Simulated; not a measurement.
**Single-point calculation, with input and output: Ti$_{4}$CN$_{4}$O**

The run: single-point calculation of Ti$_{4}$CN$_{4}$O (slab, 10 atoms in the cell). Method and program: DFT, PBEsol, plane waves, PAW, Ueff = 6 eV on Ti d, no spin polarisation.

The structure derives from an entry of the Crystallography Open Database. Figures and captions count atoms from 1; the log counts them from 0 in places.

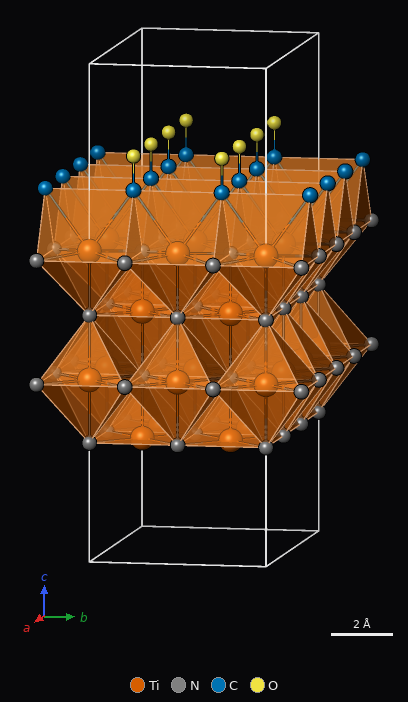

*The input geometry (polyhedral view of the 3 × 2 repeat of the cell, with the vacuum cut short, seen slightly off an axis; polyhedra are completed across the faces of the cell). An atom can appear more than once, as a periodic image.*

Key numbers:

- outcome: converged
- electrons treated: 78
- free energy: −12205.3323 eV
- Fermi energy: 4.113 eV
- gap on the k-point mesh: none (metallic)
- largest force (length of the vector): 1.568 eV/Å
- hardware: 2 threads of Intel Xeon (Granite Rapids), 16 GiB of memory available, shared host
- wall time: 23 s (CPU time 45 s)
- peak memory: 0.9 GiB

Notes:

Settings chosen away from the usual ones: hamiltonian.hubbard set to {"sites": [{"species": "Ti", "l": "d", "u_eff": 6.0}], "double_counting": "fll"}.

Input:
```yaml
crystal:
  lattice:
    - [2.9726300472, 0.0, 0.0]
    - [0.0, 2.9726300472, 0.0]
    - [0.0, 0.0, 26.455900593]
  atoms:
    - { symbol: Ti, position: [0.5, 0.5, 0.3212893838] }
    - { symbol: "N", position: [0.0, 0.0, 0.3212893838] }
    - { symbol: Ti, position: [0.0, 0.0, 0.400741106] }
    - { symbol: "N", position: [0.5, 0.5, 0.400741106] }
    - { symbol: Ti, position: [0.5, 0.5, 0.4810471062] }
    - { symbol: "N", position: [0.0, 0.0, 0.4820653553] }
    - { symbol: Ti, position: [0.0, 0.0, 0.5630061002] }
    - { symbol: "N", position: [0.5, 0.5, 0.5566896769] }
    - { symbol: C, position: [0.0, 0.5, 0.6406766049] }
    - { symbol: O, position: [0.0, 0.5, 0.6840982977] }
basis:
  ecutwfc: 420
kpoints:
  mp_grid: { grid: [10, 10, 1] }
hamiltonian:
  xc: pbesol
  hubbard: { sites: [{ species: Ti, l: d, u_eff: 6.0 }], double_counting: fll }
scf:
  occupations: { method: gaussian, width: 0.1 }
output:
  forces: true
  eigenvalues: true
efield:
  axis: 3
  dipole_correction: true
  ramp_width: 0.04
```

Run as:
```bash
dft run input.yaml --threads 2 --pin off --max-ram 5120MiB --backend cpu --events-out ev --progress --plain --runs-dir out
```

The program's output:
```
Ti: projections on atomic orbitals take those of the free atom [Ne] 3s2 3p6 3d2 4s2, of charge +0.00 (hamiltonian.pseudopotentials.projection_atoms); the dataset's partial waves leave at most 4.1e-7 of an orbital's norm unspanned inside its sphere
N: projections on atomic orbitals take those of the free atom [He] 2s2 2p3, of charge +0.00 (hamiltonian.pseudopotentials.projection_atoms); the dataset's partial waves leave at most 9.3e-9 of an orbital's norm unspanned inside its sphere
C: projections on atomic orbitals take those of the free atom [He] 2s2 2p2, of charge +0.00 (hamiltonian.pseudopotentials.projection_atoms); the dataset's partial waves leave at most 3.7e-9 of an orbital's norm unspanned inside its sphere
O: projections on atomic orbitals take those of the free atom [He] 2s2 2p4, of charge +0.00 (hamiltonian.pseudopotentials.projection_atoms); the dataset's partial waves leave at most 1.9e-8 of an orbital's norm unspanned inside its sphere
Engine: dft, x86_64-unknown-linux-gnu
Pseudopotentials: kind: paw
Pseudopotential: Ti, paw, valence charge 12, recommended cutoff 420 eV (normal), Ti.paw
Pseudopotential: N, paw, valence charge 5, recommended cutoff 420 eV (normal), N.paw
Pseudopotential: C, paw, valence charge 4, recommended cutoff 420 eV (normal), C.paw
Pseudopotential: O, paw, valence charge 6, recommended cutoff 420 eV (normal), O.paw
Functional definition: PBEsol
  exchange = pbesol_x
  correlation = pbesol_c
Crystal: 10 atoms, lattice volume = 233.778 Å³
Basis set: ecut = 420 eV, 4445 PW (Γ), exchange–correlation on 40×40×360 points (8 copies of the dense FFT grid, shifted against one another)
Bands: 49, of which v1, the nominal top of the filled ones, is band 39 counted from 1 (38 counted from 0)
Symmetry: 4 space group operations
Space group: Pmm2 (ITA 25), of the structure as read, at distance tolerance 6.2e-5 Å
k-points: 36 of 100
Non-local potential: Ti, projectors of the file, l = 0: 3, l = 1: 2, l = 2: 3, l = 3: 1
Non-local potential: N, projectors of the file, l = 0: 2, l = 1: 2, l = 2: 1
Non-local potential: C, projectors of the file, l = 0: 2, l = 1: 2, l = 2: 1
Non-local potential: O, projectors of the file, l = 0: 2, l = 1: 2, l = 2: 1
PAW form: soft (Blöchl's): semilocal exchange-correlation on the pseudo side does not see the compensation charge
PAW frozen core: Ti, regenerated for the run's functional, and the local potential with it (the file was generated under x = pbe(κ = 0.804, μ = 0.2195149727645171), c = pbe(β = 0.06672455060314922))
PAW frozen core: N, regenerated for the run's functional, and the local potential with it (the file was generated under x = pbe(κ = 0.804, μ = 0.2195149727645171), c = pbe(β = 0.06672455060314922))
PAW frozen core: C, regenerated for the run's functional, and the local potential with it (the file was generated under x = pbe(κ = 0.804, μ = 0.2195149727645171), c = pbe(β = 0.06672455060314922))
PAW frozen core: O, regenerated for the run's functional, and the local potential with it (the file was generated under x = pbe(κ = 0.804, μ = 0.2195149727645171), c = pbe(β = 0.06672455060314922))
PAW one-centre angular grid: Ti, 590 points (default); XC on 64 Gauss nodes
PAW one-centre angular grid: N, 110 points (default); XC on 64 Gauss nodes
PAW one-centre angular grid: C, 110 points (default); XC on 64 Gauss nodes
PAW one-centre angular grid: O, 110 points (default); XC on 64 Gauss nodes
Initial density: superposition of atomic densities (neutral atoms: chi_scale 0, normalization atom)
Initial wavefunctions: pseudopotential atomic-orbital guess
Functional: x = pbesol(κ = 0.804, μ = 0.12345679012345678), c = pbesol(β = 0.046)
SCF iter   1: F=—  HF=-12221.719296 eV  |F-HF|=—  |Δ(HF+E_count)|=         —  Δρ=1.43e-1  dr2=6.78e1  ethr=3.10e-3  p=-0.000 e·Å  D=-1.19e-6 V/Å  ΔV_dip=0.00 eV  dr2_dipole=4.79e-1  V_vac-E_F(+/−)=6.45/6.45 eV  ⟨swp⟩=7.9  Hψ=9459  notcnv=0
efield: sawtooth ramp at fractional position 0.9827 (placed from the atoms, in the widest stretch of the axis that holds none; the zero of the levels goes with the place), width 0.0400; the density the first Hamiltonian is built on has a dipole p = -0.000 e·Å; the dipole correction subtracts the counter field D = -1.19e-6 V/Å, which shifts the + side's vacuum level by +0.00 eV against the − side's; the planar-averaged density in the ramp window peaks in size at 2.2e-6 e/Å³
preconditioner: auto → LDOS  [metal: Δε(μ)=0.016 eV  Ē_g=11.301 eV  σ=0.100 eV  W_gap=0.09  n_scr=46 (ndim 8)  ℏωp=16.1 eV  f_vac=0.521  D(μ)=4.51/eV (n_scr^D=14)  β→1.0]
SCF iter   2: F=—  HF=-12213.339051 eV  |F-HF|=—  |Δ(HF+E_count)|=    8.38e0  Δρ=1.64e-1  dr2=1.13e2  ethr=3.10e-3  p=-0.291 e·Å  D=-2.26e-1 V/Å  ΔV_dip=5.97 eV  dr2_dipole=3.49e1  V_vac-E_F(+/−)=6.36/0.39 eV  ⟨swp⟩=9.7  Hψ=7366  notcnv=1  defer=106
SCF iter   3: F=—  HF=-12205.626565 eV  |F-HF|=—  |Δ(HF+E_count)|=    7.71e0  Δρ=3.12e-2  dr2=6.34e0  ethr=3.10e-3  p=-0.129 e·Å  D=-9.96e-2 V/Å  ΔV_dip=2.64 eV  dr2_dipole=7.46e-1  V_vac-E_F(+/−)=6.03/3.41 eV  ⟨swp⟩=7.7  Hψ=6010  notcnv=0  defer=111
SCF iter   4: F=—  HF=-12205.352498 eV  |F-HF|=—  |Δ(HF+E_count)|=   2.74e-1  Δρ=1.50e-2  dr2=1.31e0  ethr=3.10e-3  p=-0.157 e·Å  D=-1.21e-1 V/Å  ΔV_dip=3.21 eV  dr2_dipole=1.37e-1  V_vac-E_F(+/−)=5.71/2.51 eV  ⟨swp⟩=5.5  Hψ=3264  notcnv=0  defer=106
SCF iter   5: F=—  HF=-12205.331641 eV  |F-HF|=—  |Δ(HF+E_count)|=   2.09e-2  Δρ=7.89e-3  dr2=2.45e-1  ethr=1.68e-3  p=-0.175 e·Å  D=-1.35e-1 V/Å  ΔV_dip=3.58 eV  dr2_dipole=1.20e-2  V_vac-E_F(+/−)=5.53/1.95 eV  ⟨swp⟩=5.0  Hψ=3084  notcnv=0  defer=104
SCF iter   6: F=—  HF=-12205.334376 eV  |F-HF|=—  |Δ(HF+E_count)|=   2.73e-3  Δρ=6.07e-3  dr2=1.01e-1  ethr=3.14e-4  p=-0.162 e·Å  D=-1.26e-1 V/Å  ΔV_dip=3.33 eV  dr2_dipole=3.09e-2  V_vac-E_F(+/−)=5.35/2.02 eV  ⟨swp⟩=4.2  Hψ=3339  notcnv=0  defer=100
SCF iter   7: F=—  HF=-12205.331783 eV  |F-HF|=—  |Δ(HF+E_count)|=   2.59e-3  Δρ=2.80e-3  dr2=3.61e-2  ethr=1.30e-4  p=-0.162 e·Å  D=-1.25e-1 V/Å  ΔV_dip=3.32 eV  dr2_dipole=7.07e-3  V_vac-E_F(+/−)=5.39/2.07 eV  ⟨swp⟩=2.9  Hψ=2946  notcnv=0  defer=98
SCF iter   8: F=—  HF=-12205.332929 eV  |F-HF|=—  |Δ(HF+E_count)|=   1.15e-3  Δρ=1.84e-3  dr2=1.99e-2  ethr=4.63e-5  p=-0.163 e·Å  D=-1.26e-1 V/Å  ΔV_dip=3.35 eV  dr2_dipole=2.15e-3  V_vac-E_F(+/−)=5.41/2.06 eV  ⟨swp⟩=2.3  Hψ=2538  notcnv=0  defer=97
SCF iter   9: F=—  HF=-12205.332105 eV  |F-HF|=—  |Δ(HF+E_count)|=   8.23e-4  Δρ=8.92e-4  dr2=3.16e-3  ethr=2.55e-5  p=-0.166 e·Å  D=-1.29e-1 V/Å  ΔV_dip=3.40 eV  dr2_dipole=4.91e-5  V_vac-E_F(+/−)=5.42/2.02 eV  ⟨swp⟩=1.9  Hψ=2108  notcnv=0  defer=96
SCF iter  10: F=—  HF=-12205.332242 eV  |F-HF|=—  |Δ(HF+E_count)|=   1.37e-4  Δρ=4.95e-4  dr2=1.62e-3  ethr=4.05e-6  p=-0.168 e·Å  D=-1.30e-1 V/Å  ΔV_dip=3.45 eV  dr2_dipole=5.46e-4  V_vac-E_F(+/−)=5.43/1.98 eV  ⟨swp⟩=3.4  Hψ=3412  notcnv=0  defer=96
SCF iter  11: F=—  HF=-12205.332337 eV  |F-HF|=—  |Δ(HF+E_count)|=   9.52e-5  Δρ=3.12e-4  dr2=1.32e-3  ethr=2.07e-6  p=-0.169 e·Å  D=-1.31e-1 V/Å  ΔV_dip=3.45 eV  dr2_dipole=5.66e-4  V_vac-E_F(+/−)=5.43/1.98 eV  ⟨swp⟩=1.8  Hψ=1873  notcnv=0  defer=96
SCF iter  12: F=—  HF=-12205.332371 eV  |F-HF|=—  |Δ(HF+E_count)|=   3.34e-5  Δρ=1.99e-4  dr2=3.67e-4  ethr=1.69e-6  p=-0.168 e·Å  D=-1.30e-1 V/Å  ΔV_dip=3.45 eV  dr2_dipole=1.63e-4  V_vac-E_F(+/−)=5.43/1.98 eV  ⟨swp⟩=1.3  Hψ=1697  notcnv=0  defer=96
SCF iter  13: F=—  HF=-12205.332426 eV  |F-HF|=—  |Δ(HF+E_count)|=   5.48e-5  Δρ=2.01e-4  dr2=1.97e-4  ethr=4.71e-7  p=-0.168 e·Å  D=-1.30e-1 V/Å  ΔV_dip=3.44 eV  dr2_dipole=4.05e-7  V_vac-E_F(+/−)=5.43/1.98 eV  ⟨swp⟩=2.6  Hψ=2358  notcnv=0  defer=96
SCF iter  14: F=—  HF=-12205.332434 eV  |F-HF|=—  |Δ(HF+E_count)|=   8.85e-6  Δρ=9.93e-5  dr2=3.15e-5  ethr=2.53e-7  p=-0.168 e·Å  D=-1.30e-1 V/Å  ΔV_dip=3.44 eV  dr2_dipole=8.75e-9  V_vac-E_F(+/−)=5.43/1.99 eV  ⟨swp⟩=2.2  Hψ=2280  notcnv=0  defer=96
SCF iter  15: F=—  HF=-12205.332327 eV  |F-HF|=—  |Δ(HF+E_count)|=   1.07e-4  Δρ=7.77e-5  dr2=2.08e-5  ethr=4.04e-8  p=-0.168 e·Å  D=-1.30e-1 V/Å  ΔV_dip=3.44 eV  dr2_dipole=6.35e-6  V_vac-E_F(+/−)=5.43/1.99 eV  ⟨swp⟩=3.2  Hψ=3211  notcnv=0  defer=95
SCF iter  16: F=—  HF=-12205.332336 eV  |F-HF|=—  |Δ(HF+E_count)|=   8.47e-6  Δρ=5.07e-5  dr2=1.51e-5  ethr=2.67e-8  p=-0.167 e·Å  D=-1.30e-1 V/Å  ΔV_dip=3.43 eV  dr2_dipole=1.17e-6  V_vac-E_F(+/−)=5.43/2.00 eV  ⟨swp⟩=3.0  Hψ=2954  notcnv=0  defer=95
SCF iter  17: F=—  HF=-12205.332342 eV  |F-HF|=—  |Δ(HF+E_count)|=   6.17e-6  Δρ=3.60e-5  dr2=5.84e-6  ethr=1.94e-8  p=-0.167 e·Å  D=-1.29e-1 V/Å  ΔV_dip=3.43 eV  dr2_dipole=9.80e-7  V_vac-E_F(+/−)=5.43/2.00 eV  ⟨swp⟩=3.2  Hψ=3203  notcnv=0  defer=95
SCF iter  18: F=—  HF=-12205.332342 eV  |F-HF|=—  |Δ(HF+E_count)|=   2.34e-7  Δρ=3.81e-5  dr2=5.97e-6  ethr=7.49e-9  p=-0.167 e·Å  D=-1.30e-1 V/Å  ΔV_dip=3.43 eV  dr2_dipole=9.76e-8  V_vac-E_F(+/−)=5.43/2.00 eV  ⟨swp⟩=2.8  Hψ=2584  notcnv=0  defer=95
SCF iter  19: F=—  HF=-12205.332343 eV  |F-HF|=—  |Δ(HF+E_count)|=   6.80e-7  Δρ=2.12e-5  dr2=2.23e-6  ethr=7.49e-9  p=-0.168 e·Å  D=-1.30e-1 V/Å  ΔV_dip=3.43 eV  dr2_dipole=1.80e-8  V_vac-E_F(+/−)=5.43/2.00 eV  ⟨swp⟩=2.6  Hψ=2687  notcnv=0  defer=95
SCF iter  20: F=—  HF=-12205.332343 eV  |F-HF|=—  |Δ(HF+E_count)|=   5.64e-8  Δρ=1.30e-5  dr2=7.60e-7  ethr=2.86e-9  p=-0.168 e·Å  D=-1.30e-1 V/Å  ΔV_dip=3.43 eV  dr2_dipole=1.99e-7  V_vac-E_F(+/−)=5.43/1.99 eV  ⟨swp⟩=2.3  Hψ=2434  notcnv=0  defer=95
SCF iter  21: F=—  HF=-12205.332343 eV  |F-HF|=—  |Δ(HF+E_count)|=   1.01e-7  Δρ=6.25e-6  dr2=2.24e-7  ethr=9.75e-10  p=-0.168 e·Å  D=-1.30e-1 V/Å  ΔV_dip=3.43 eV  dr2_dipole=1.06e-7  V_vac-E_F(+/−)=5.43/1.99 eV  ⟨swp⟩=2.4  Hψ=2438  notcnv=0  defer=95
SCF iter  22: F=-12205.332343 eV  HF=-12205.332343 eV  |F-HF|=4.17e-9  |Δ(HF+E_count)|=   9.68e-8  Δρ=5.29e-6  dr2=8.73e-8  ethr=1.28e-10  p=-0.168 e·Å  D=-1.30e-1 V/Å  ΔV_dip=3.44 eV  dr2_dipole=4.01e-9  V_vac-E_F(+/−)=5.43/1.99 eV  ⟨swp⟩=21.2  Hψ=10760  notcnv=0
SCF 1 converged in 22 iterations: F = -12205.332343 eV  dr2 = 8.73e-8
  greatest PAW one-centre occupation: 0.999 electrons in one spin orbital (limit 2), on the Ti atom at site 6 (counted from 0), in its partial waves of l = 0
```

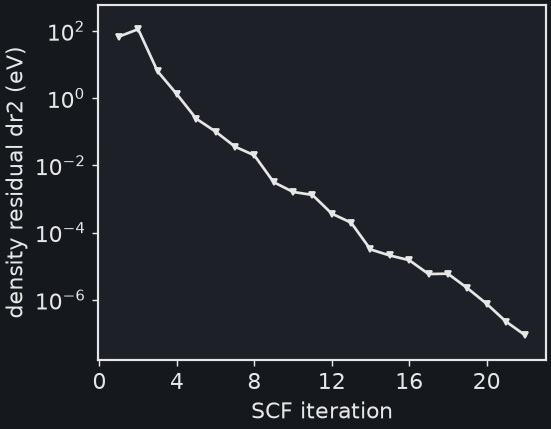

*Convergence of the self-consistent field: density residual dr2 against the SCF iteration.*

The residual falls almost steadily, with no more than small rises.

```
SCF converged after 22 iterations
Free energy (F): -12205.332343 eV
Harris-Foulkes:  -12205.332343 eV  (|F-HF|=4.17e-9)
Internal energy: -12205.311320 eV  (E = F + TS)
E sigma→0 (E₀):  -12205.321832 eV
Entropy (-TS):   -0.021023 eV (-2.102 meV/atom)
Fermi energy:    4.113441 eV
Dipole field:    D = -0.129923 V/Å  (p = -0.167853 e·Å, saw-weighted, corrected)
Work function:   Φ+ = 5.4274 eV   Φ− = 1.9902 eV
Levels:          The Fermi level and band energies are counted from a zero that moves with the ramp; work functions are not
--- Per-component energies (eV) ---
  E_band       = -1363.572565
  E_kinetic    = 1874.097812
  E_local      = -106072.284926  (includes V_loc(G=0)·N_el)
  E_nonlocal   = 282.736605
  E_hartree    = 52141.388075
  E_xc         = -749.483613
  E_vxc        = -948.174571  (∫ρ·V_xc dr)
  E_hubbard    = 22.438284  (on-site DFT+U / exact-exchange correction)
  E_vhub       = 14.346489  (the Hubbard potential's part of the band-sum identity)
  E_paw        = -4819.384797  (= ΣΔE_a)
  E_vpaw       = -788.302186  (= ΣTr[D̂ρ^β])
  E_aug_tail   = 0.003151  (compensation charges beyond the density's cutoff)
  E_efield     = 0.010904  (sawtooth field / dipole correction)
  E_vefield    = -8.728992  (∫n·V_field dr)
  E_ewald      = 45114.440864
  E_core_change = 0.726321  (= ΣΔE_core)
  E_smearing   = -0.021023  (= −TS)
  E_closure    = -0.000000  (closes the sum)
  Σ components = -12205.332343   (vs F -12205.332343, Δ=0.00e0)
--- Forces (eV/Å), atoms counted from 1 ---
  atom   1  Ti     0.00000000     0.00000000     1.56779562
  atom   2  N      0.00000000     0.00000000    -1.35572526
  atom   3  Ti     0.00000000     0.00000000    -0.15187405
  atom   4  N      0.00000000     0.00000000    -0.50610119
  atom   5  Ti     0.00000000     0.00000000    -0.50402387
  atom   6  N      0.00000000     0.00000000     0.21842201
  atom   7  Ti     0.00000000     0.00000000     1.02696184
  atom   8  N      0.00000000     0.00000000    -0.39473392
  atom   9  C      0.00000000     0.00000000    -0.08895395
  atom  10  O      0.00000000     0.00000000     0.18821692
  max |Σ_I F_I| component: 1.59e-5 eV/Å
--- Band table (eV; the first three rows and the last of 36) ---
  k-point 0: bands = ["-55.1645", "-55.1231", "-54.9769", "-54.7621", "-31.6825", "-31.6532", "-31.3937", "-31.3803", "-31.2894", "-31.2264", "-31.2203", "-31.2002", "-31.1128", "-31.0573", "-31.0327", "-30.9457", "-20.2042", "-13.3333", "-12.4849", "-11.6035", "-11.5205", "-5.8130", "-3.1176", "-2.6320", "-2.1255", "-2.0458", "-1.8326", "-0.4959", "0.3758", "0.3866", "0.5664", "0.5989", "1.2786", "1.3046", "1.3323", "1.4495", "1.7970", "1.8009", "1.8998", "2.5628", "3.2922", "4.2419", "4.3426", "4.5164", "4.9350", "5.1275", "5.3402", "5.4418", "5.4473"]
  k-point 1: bands = ["-55.1606", "-55.1200", "-54.9733", "-54.7599", "-31.6733", "-31.6522", "-31.3975", "-31.3881", "-31.2833", "-31.2545", "-31.2242", "-31.2222", "-31.1561", "-31.0551", "-31.0169", "-30.9762", "-20.1857", "-13.1992", "-12.3658", "-11.5059", "-11.4292", "-5.7653", "-3.1340", "-2.6425", "-2.2179", "-2.1103", "-1.8242", "-0.5798", "-0.3844", "-0.0187", "0.1257", "0.3125", "0.5228", "0.9626", "0.9860", "1.3064", "1.5549", "2.0860", "2.5120", "3.0266", "3.7016", "4.0573", "4.4483", "4.6148", "5.2420", "5.2553", "5.6218", "5.6851", "5.7484"]
  k-point 2: bands = ["-55.1502", "-55.1109", "-54.9635", "-54.7532", "-31.6547", "-31.6491", "-31.4537", "-31.3736", "-31.3456", "-31.2818", "-31.2672", "-31.2360", "-31.2109", "-31.0504", "-31.0496", "-31.0013", "-20.1370", "-12.8219", "-12.0368", "-11.2508", "-11.1773", "-5.6372", "-3.2637", "-2.7408", "-2.5403", "-2.0694", "-2.0339", "-1.4031", "-1.1680", "-0.6559", "-0.4427", "-0.3051", "-0.2730", "-0.2380", "0.2273", "0.4438", "1.4150", "3.1180", "3.4283", "3.8031", "4.0589", "4.4050", "4.5536", "4.8609", "5.1137", "5.3171", "5.5973", "5.9864", "6.2349"]
  k-point 35: bands = ["-55.0917", "-55.0499", "-54.9051", "-54.7004", "-31.6750", "-31.5920", "-31.5558", "-31.5514", "-31.5416", "-31.5339", "-31.4366", "-31.3892", "-31.3273", "-31.2858", "-31.2110", "-31.0521", "-19.8317", "-11.6079", "-11.5606", "-10.9020", "-10.7474", "-4.8584", "-3.5206", "-3.4959", "-2.3296", "-2.3189", "-1.9380", "-1.8797", "-1.4084", "-1.0666", "-0.9638", "-0.8752", "-0.6631", "0.2085", "0.4757", "0.6090", "0.6761", "2.3895", "2.5600", "3.9459", "4.1086", "4.6398", "5.2151", "5.5836", "5.8615", "6.0452", "6.1341", "6.3329", "6.4919"]
Occupation matrices written to [file]
```

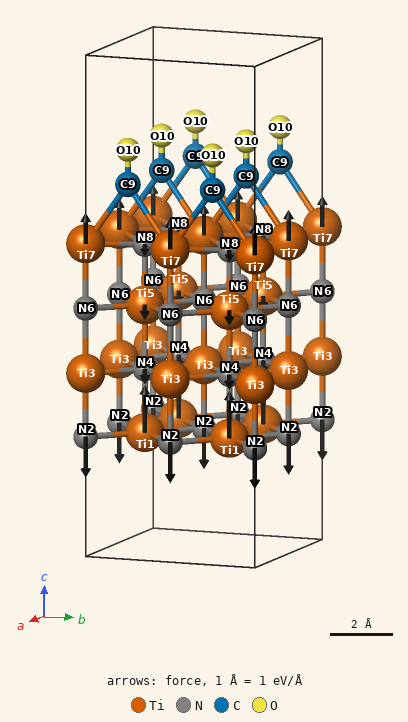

*Forces on the atoms as black arrows (ball-and-stick view of the 2 × 2 repeat of the cell, with the vacuum cut short, seen slightly off an axis; atoms are numbered from 1 in the order of the input); the smallest are left out.*

The largest act on Ti1 (1.57 eV/Å); N2 (1.36 eV/Å); Ti7 (1.03 eV/Å); N4 (0.51 eV/Å), among others. The geometry is not a stationary point of this energy.

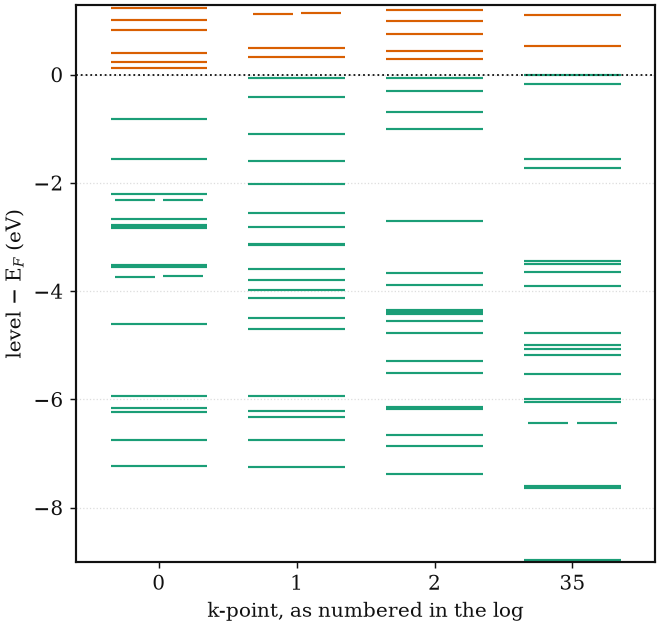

*Kohn–Sham levels near the Fermi level (dotted) at the few k-points that the log prints; levels within 0.02 eV of each other stand side by side.*

The system is metallic on the full mesh.
